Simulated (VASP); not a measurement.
# Fe2P2O7: magnetic orders, part 4 of 5

Is Fe2P2O7 a ferromagnet or an antiferromagnet at this level? The start is a cell from a database of measured crystal structures.

VASP 6.6.1, plane waves and PAW; the level of theory is named at each step.

Still holding for the runs below: The magnetic state follows from one typed start and may not be the lowest.

So far. Step 3 (Going on with the relaxation): The run ended after 4 ionic steps, 0.000 eV below its first step, once forces and stress met EDIFFG = -0.02. Step 4 (Magnetic order, start order fm, signs ++): The largest moment at the end is 3.64 μB, and the moments of the cell sum to 8.00 μB.

**5. Magnetic order, start order AFM 1, signs +-**

This step: LDA, DFT+U (Fe d 2 eV), spin-polarised, from moments of both signs; plane waves and PAW (Fe, P, O) (VASP 6.6.1).

INCAR

```
SYSTEM = Fe2P2O7
PREC = Normal
ENCUT = 480
EDIFF = 1E-06
NELM = 150
ISMEAR = 0
SIGMA = 0.05
LREAL = .FALSE.
ALGO = Normal
GGA = CA
NBANDS = 44
ISPIN = 2
MAGMOM = 3 -3 0 0 0 0 0 0 0 0 0
LDAU = .TRUE.
LDAUTYPE = 2
LDAUL = 2 -1 -1
LDAUU = 2 0 0
LDAUJ = 0 0 0
LDAUPRINT = 1
LASPH = .TRUE.
LMAXMIX = 4
LORBIT = 11
LWAVE = .FALSE.
LCHARG = .TRUE.
KPAR = 2
AMIX = 0.2
BMIX = 1E-04
AMIX_MAG = 0.8
BMIX_MAG = 1E-04
```

POSCAR

```
Fe2P2O7
1.0
    4.4452338928      0.0098022343      0.0228697615
   -0.8037541596      5.1011203660     -0.0094832425
   -0.7288915193     -1.4134316752      5.1229344860
Fe P O
2 2 7
Direct
    0.4843319318      0.3164194366      0.6966524948
    0.5156680682      0.6835805634      0.3033475052
    0.0928446498      0.7799942829      0.7829621338
    0.9071553502      0.2200057171      0.2170378662
    0.2821569086      0.6175228078      0.9213215895
    0.7178430914      0.3824771922      0.0786784105
    0.2805885902      0.9327297318      0.6276664447
    0.7194114098      0.0672702682      0.3723335553
    0.2147719566      0.3854355529      0.3753819963
    0.7852280434      0.6145644471      0.6246180037
    0.0000000000      0.0000000000      0.0000000000
```

KPOINTS

```
Automatic mesh
0
Gamma
4 4 3
0 0 0
```

PAW data sets: Fe, P and O (LDA family, release 64).

Started as:

```
mpirun -np 2 vasp_std
```

Output:

```text
[... set-up lines as in an earlier step ...]
 entering main loop
       N       E                     dE             d eps       ncg     rms          rms(c)
DAV:   1     0.772649194564E+03    0.77265E+03   -0.30459E+04  4576   0.155E+03
DAV:   2     0.211187407586E+02   -0.75153E+03   -0.69722E+03  4868   0.425E+02
DAV:   3    -0.933339168421E+02   -0.11445E+03   -0.11182E+03  5740   0.193E+02
DAV:   4    -0.983253380502E+02   -0.49914E+01   -0.49469E+01  6400   0.433E+01
DAV:   5    -0.985196217743E+02   -0.19428E+00   -0.19393E+00  6624   0.755E+00    0.409E+01
DAV:   6    -0.897032652283E+02    0.88164E+01   -0.24843E+01  6592   0.375E+01    0.320E+01
DAV:   7    -0.885022062180E+02    0.12011E+01   -0.10882E+01  6864   0.266E+01    0.217E+01
DAV:   8    -0.883466466860E+02    0.15556E+00   -0.87532E-01  6256   0.104E+01    0.111E+01
DAV:   9    -0.883165398415E+02    0.30107E-01   -0.24323E-01  6632   0.388E+00    0.293E+00
DAV:  10    -0.883171300206E+02   -0.59018E-03   -0.48481E-02  7224   0.141E+00    0.141E+00
DAV:  11    -0.883200256488E+02   -0.28956E-02   -0.89403E-02  6632   0.209E+00    0.901E-01
DAV:  12    -0.883224815234E+02   -0.24559E-02   -0.36495E-02  6688   0.130E+00    0.630E-01
DAV:  13    -0.883250741124E+02   -0.25926E-02   -0.43306E-02  6912   0.135E+00    0.424E-01
DAV:  14    -0.883270830490E+02   -0.20089E-02   -0.33787E-02  6736   0.121E+00    0.321E-01
DAV:  15    -0.883281450911E+02   -0.10620E-02   -0.65384E-03  6872   0.476E-01    0.157E-01
DAV:  16    -0.883289503507E+02   -0.80526E-03   -0.10988E-02  6368   0.531E-01    0.737E-02
DAV:  17    -0.883292208734E+02   -0.27052E-03   -0.21292E-03  6768   0.222E-01    0.610E-02
DAV:  18    -0.883294089270E+02   -0.18805E-03   -0.16541E-03  6832   0.191E-01    0.545E-02
DAV:  19    -0.883296022639E+02   -0.19334E-03   -0.37336E-03  6896   0.293E-01    0.453E-02
DAV:  20    -0.883297021676E+02   -0.99904E-04   -0.22376E-03  7160   0.228E-01    0.334E-02
DAV:  21    -0.883297448067E+02   -0.42639E-04   -0.30053E-03  6736   0.276E-01    0.195E-02
DAV:  22    -0.883297570514E+02   -0.12245E-04   -0.91535E-05  6544   0.520E-02    0.983E-03
DAV:  23    -0.883297586483E+02   -0.15970E-05   -0.36741E-05  5728   0.302E-02    0.706E-03
DAV:  24    -0.883297588513E+02   -0.20291E-06   -0.48180E-06  2912   0.133E-02
   1 F= -.88329759E+02 E0= -.88329759E+02  d E =-.174807E-14  mag=    -0.0000
```

Wall time 1.8 min (2 MPI ranks of Intel Xeon Platinum 8259CL at 2.50GHz (Skylake/Cascade Lake), shared host); peak memory 0.52 GiB.

OUTCAR, selected parts (step 5):

```text
   NELECT =      68.0000    total number of electrons

atom =   1  type =  1  l = 2

 onsite density matrix

spin component  1

  0.9814 -0.0032 -0.0185  0.0037 -0.0110
 -0.0032  0.9703 -0.0077 -0.0129 -0.0019
 -0.0185 -0.0077  0.9778  0.0144  0.0179
  0.0037 -0.0129  0.0144  0.9762  0.0000
 -0.0110 -0.0019  0.0179  0.0000  0.9659

spin component  2

  0.1542 -0.0218  0.1230 -0.0890 -0.1445
 -0.0218  0.0633 -0.0531  0.0010  0.0210
  0.1230 -0.0531  0.5192 -0.2438 -0.2894
 -0.0890  0.0010 -0.2438  0.2329  0.1991
 -0.1445  0.0210 -0.2894  0.1991  0.3042

 occupancies and eigenvectors

  o =  0.0413  v =  0.0000  0.0000  0.0000  0.0000  0.0000 -0.3841 -0.7999 -0.2789 -0.2671 -0.2521      0.0000  0.0000  0.0000  0.0000  0.0000  0.0000  0.0000  0.0000  0.0000  0.0000
  o =  0.0494  v =  0.0000  0.0000  0.0000  0.0000  0.0000 -0.4427  0.2609 -0.0106  0.5145 -0.6864      0.0000  0.0000  0.0000  0.0000  0.0000  0.0000  0.0000  0.0000  0.0000  0.0000
  o =  0.1011  v =  0.0000  0.0000  0.0000  0.0000  0.0000  0.4846 -0.5213  0.1831  0.6781 -0.0052      0.0000  0.0000  0.0000  0.0000  0.0000  0.0000  0.0000  0.0000  0.0000  0.0000
  o =  0.1503  v =  0.0000  0.0000  0.0000  0.0000  0.0000  0.5966  0.1287 -0.6352 -0.1594 -0.4456      0.0000  0.0000  0.0000  0.0000  0.0000  0.0000  0.0000  0.0000  0.0000  0.0000
  o =  0.9317  v =  0.0000  0.0000  0.0000  0.0000  0.0000 -0.2563  0.0620 -0.6965  0.4228  0.5164      0.0000  0.0000  0.0000  0.0000  0.0000  0.0000  0.0000  0.0000  0.0000  0.0000
  o =  0.9486  v = -0.2456 -0.0004 -0.6896  0.3919  0.5573  0.0000  0.0000  0.0000  0.0000  0.0000      0.0000  0.0000  0.0000  0.0000  0.0000  0.0000  0.0000  0.0000  0.0000  0.0000
  o =  0.9602  v = -0.4793 -0.7195 -0.2560 -0.2376 -0.3614  0.0000  0.0000  0.0000  0.0000  0.0000      0.0000  0.0000  0.0000  0.0000  0.0000  0.0000  0.0000  0.0000  0.0000  0.0000
  o =  0.9613  v =  0.4101 -0.4267  0.0522 -0.5220  0.6120  0.0000  0.0000  0.0000  0.0000  0.0000      0.0000  0.0000  0.0000  0.0000  0.0000  0.0000  0.0000  0.0000  0.0000  0.0000
  o =  0.9904  v =  0.5314 -0.5105  0.0554  0.6549 -0.1582  0.0000  0.0000  0.0000  0.0000  0.0000      0.0000  0.0000  0.0000  0.0000  0.0000  0.0000  0.0000  0.0000  0.0000  0.0000
  o =  1.0110  v = -0.5093 -0.1989  0.6732  0.2976  0.3991  0.0000  0.0000  0.0000  0.0000  0.0000      0.0000  0.0000  0.0000  0.0000  0.0000  0.0000  0.0000  0.0000  0.0000  0.0000

atom =   2  type =  1  l = 2

 onsite density matrix

spin component  1

spin component  2

 occupancies and eigenvectors

  o =  0.0413  v = -0.3841 -0.7999 -0.2789 -0.2671 -0.2521  0.0000  0.0000  0.0000  0.0000  0.0000      0.0000  0.0000  0.0000  0.0000  0.0000  0.0000  0.0000  0.0000  0.0000  0.0000
  o =  0.0494  v = -0.4427  0.2609 -0.0106  0.5145 -0.6864  0.0000  0.0000  0.0000  0.0000  0.0000      0.0000  0.0000  0.0000  0.0000  0.0000  0.0000  0.0000  0.0000  0.0000  0.0000
  o =  0.1011  v =  0.4846 -0.5213  0.1831  0.6781 -0.0052  0.0000  0.0000  0.0000  0.0000  0.0000      0.0000  0.0000  0.0000  0.0000  0.0000  0.0000  0.0000  0.0000  0.0000  0.0000
  o =  0.1503  v =  0.5966  0.1287 -0.6352 -0.1594 -0.4456  0.0000  0.0000  0.0000  0.0000  0.0000      0.0000  0.0000  0.0000  0.0000  0.0000  0.0000  0.0000  0.0000  0.0000  0.0000
  o =  0.9317  v = -0.2563  0.0620 -0.6965  0.4228  0.5164  0.0000  0.0000  0.0000  0.0000  0.0000      0.0000  0.0000  0.0000  0.0000  0.0000  0.0000  0.0000  0.0000  0.0000  0.0000
  o =  0.9486  v =  0.0000  0.0000  0.0000  0.0000  0.0000 -0.2456 -0.0004 -0.6896  0.3919  0.5573      0.0000  0.0000  0.0000  0.0000  0.0000  0.0000  0.0000  0.0000  0.0000  0.0000
  o =  0.9602  v =  0.0000  0.0000  0.0000  0.0000  0.0000 -0.4793 -0.7195 -0.2560 -0.2376 -0.3614      0.0000  0.0000  0.0000  0.0000  0.0000  0.0000  0.0000  0.0000  0.0000  0.0000
  o =  0.9613  v =  0.0000  0.0000  0.0000  0.0000  0.0000  0.4101 -0.4267  0.0522 -0.5220  0.6120      0.0000  0.0000  0.0000  0.0000  0.0000  0.0000  0.0000  0.0000  0.0000  0.0000
  o =  0.9904  v =  0.0000  0.0000  0.0000  0.0000  0.0000  0.5314 -0.5105  0.0554  0.6549 -0.1582      0.0000  0.0000  0.0000  0.0000  0.0000  0.0000  0.0000  0.0000  0.0000  0.0000
  o =  1.0110  v =  0.0000  0.0000  0.0000  0.0000  0.0000 -0.5093 -0.1989  0.6732  0.2976  0.3991      0.0000  0.0000  0.0000  0.0000  0.0000  0.0000  0.0000  0.0000  0.0000  0.0000

 E-fermi :   5.3764

 spin component 1
 k-point     1 :       0.0000    0.0000    0.0000
  band No.  band energies     occupation
    ...
     30       2.2634      1.00000
     31       2.8327      1.00000
     32       2.9592      1.00000
     33       3.3021      1.00000
     34       4.9808      1.00000
     35       6.5947      0.00000
     36       6.6273      0.00000
     37       7.1749      0.00000
     38       7.7414      0.00000
     39       7.9364      0.00000
    ...

 k-point     2 :       0.2500   -0.0000    0.0000
  band No.  band energies     occupation
    ...
     30       2.3974      1.00000
     31       2.9042      1.00000
     32       3.0582      1.00000
     33       3.6005      1.00000
     34       5.0206      1.00000
     35       6.5727      0.00000
     36       6.6607      0.00000
     37       7.2600      0.00000
     38       7.8873      0.00000
     39       8.7839      0.00000
    ...

  Total       -0.1963749      0.0420038      0.1094947     -0.0164688     -0.0013734     -0.0202102
  in kB       -2.7062899      0.5788639      1.5089732     -0.2269611     -0.0189270     -0.2785222
  external PRESSURE =      -0.2061509 kB  Pullay stress =       0.0000000 kB

 POSITION                                       TOTAL-FORCE (eV/Angst)
 -----------------------------------------------------------------------------------
      1.39086      0.63417      3.57698        -0.011319     -0.067739      0.011033
      1.52173      3.06332      1.55934         0.011319      0.067739     -0.011033
     -0.78490      2.87309      4.00579        -0.014892     -0.008123      0.000914
      3.69749      0.82440      1.13053         0.014892      0.008123     -0.000914
      0.08637      1.85060      4.72047         0.036942     -0.019657      0.008003
      2.82621      1.84689      0.41585        -0.036942      0.019657     -0.008003
      0.04010      3.87355      3.21307         0.042020      0.037639     -0.031623
      2.87249     -0.17606      1.92326        -0.042020     -0.037639      0.031623
      0.37130      1.43768      1.92431         0.043132      0.012941      0.016553
      2.54128      2.25981      3.21201        -0.043132     -0.012941     -0.016553
      0.00000      0.00000      0.00000        -0.000000     -0.000000     -0.000000
 -----------------------------------------------------------------------------------
    total drift:                                0.000000      0.000000     -0.000000

  FREE ENERGIE OF THE ION-ELECTRON SYSTEM (eV)
  ---------------------------------------------------
  free  energy   TOTEN  =       -88.3297588513 eV

  energy  without entropy=      -88.3297588513  energy(sigma->0) =      -88.32975885

 magnetization (x)
# of ion       s       p       d       tot
------------------------------------------
    1        0.016   0.019   3.595   3.630
    2       -0.016  -0.019  -3.595  -3.630
    3        0.001   0.003   0.000   0.004
    4       -0.001  -0.003   0.000  -0.004
    5       -0.000   0.008   0.000   0.007
    6        0.000  -0.008   0.000  -0.007
    7        0.001   0.023   0.000   0.024
    8       -0.001  -0.023   0.000  -0.024
    9        0.000  -0.009   0.000  -0.009
   10       -0.000   0.009   0.000   0.009
   11        0.000   0.000   0.000   0.000
--------------------------------------------------
tot          0.000   0.000   0.000   0.000

[... 8 parts as in an earlier step ...]

[... 9 further parts left out ...]
```

Numbers from this step:

| Quantity | Value |
| --- | --- |
| electronic cycles | 24 |
| free energy (TOTEN) | -88.3298 eV |
| Fermi energy | 5.376 eV |
| gap on the k-mesh | 1.345 eV |
| least direct gap on the k-mesh | 1.381 eV |

Spin moment in the PAW sphere by atom:

```csv
atom,spin moment in the PAW sphere (μB)
Fe1,3.63
Fe2,-3.63
P3,0.00
P4,0.00
O5,0.01
O6,-0.01
O7,0.02
O8,-0.02
O9,-0.01
O10,0.01
O11,0.00
```

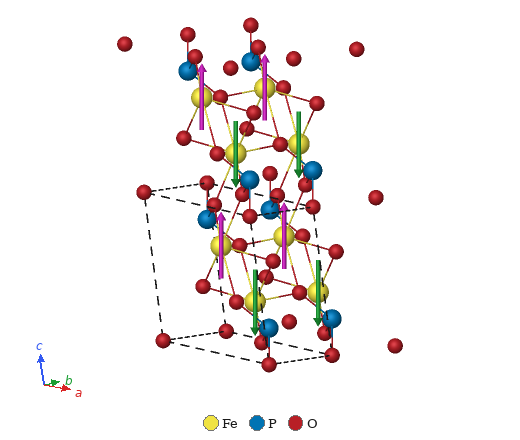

Spin moment in the PAW sphere as arrows, the longest 3.63 μB. Up and down stand for the sign. Arrows give size and sign along the axis of quantisation, drawn up and down the page. The two directions have two colours. Bonds to atoms that aren't drawn are left out. 1×2×2 cells are drawn. Some periodic images of atoms are drawn too.

Force by atom:

```csv
atom,x (eV/Å),y (eV/Å),z (eV/Å),size
Fe1,-0.0113,-0.0677,0.0110,0.0696
Fe2,0.0113,0.0677,-0.0110,0.0696
P3,-0.0149,-0.0081,0.0009,0.0170
P4,0.0149,0.0081,-0.0009,0.0170
O5,0.0369,-0.0197,0.0080,0.0426
O6,-0.0369,0.0197,-0.0080,0.0426
O7,0.0420,0.0376,-0.0316,0.0647
O8,-0.0420,-0.0376,0.0316,0.0647
O9,0.0431,0.0129,0.0166,0.0480
O10,-0.0431,-0.0129,-0.0166,0.0480
O11,0.0000,0.0000,0.0000,0.0000
```

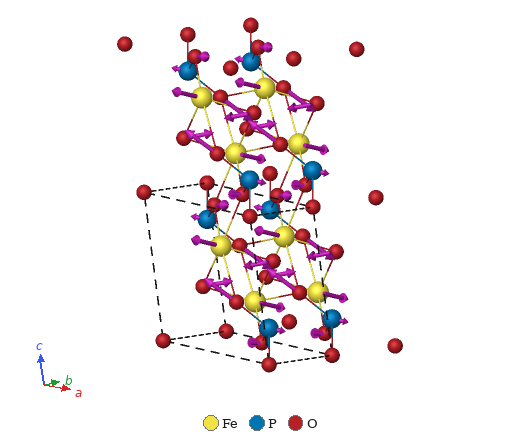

Force as arrows, the longest 0.0696 eV/Å. Bonds to atoms that aren't drawn are left out. 1×2×2 cells are drawn. Some periodic images of atoms are drawn too.

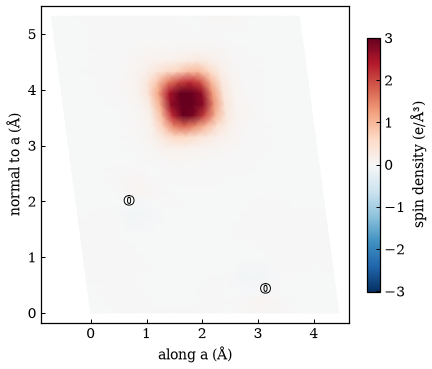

Spin density in the ac plane at fractional y = 0.382, with atoms of O within 0.2 Å of it.

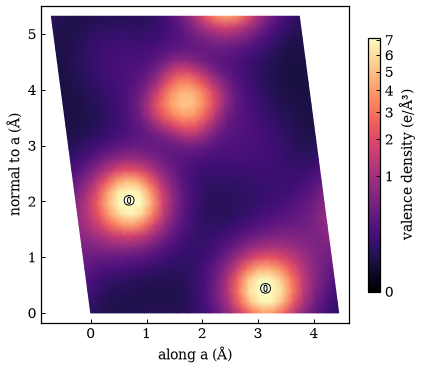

Valence density in the ac plane at fractional y = 0.382, with atoms of O within 0.2 Å of it. It is the smooth field of the valence electrons, not physical close to the nuclei. The colour scale is stretched toward low values.

The largest moment at the end is 3.63 μB, and the moments of the cell sum to 0.00 μB.

[end of part 4 of 5]

[Lines on the potential files, build, host, timing and source positions are cut from VASP's logs without a mark.]

[Logs are printed without paths, hosts, clocks, repeated set-up lines and the standing remarks that a program may print on its own settings, such as how far it seeks lower states.]

[Hosts, paths, dates, database ids (printed as entryN), source tags and the programs' standing remarks are cut or masked in the printed files.]

[Runs that stopped without an error message from VASP are left out.]

[In band tables of VASP the shares of atoms and orbitals are scaled to a sum of 1 inside the atoms' spheres.]
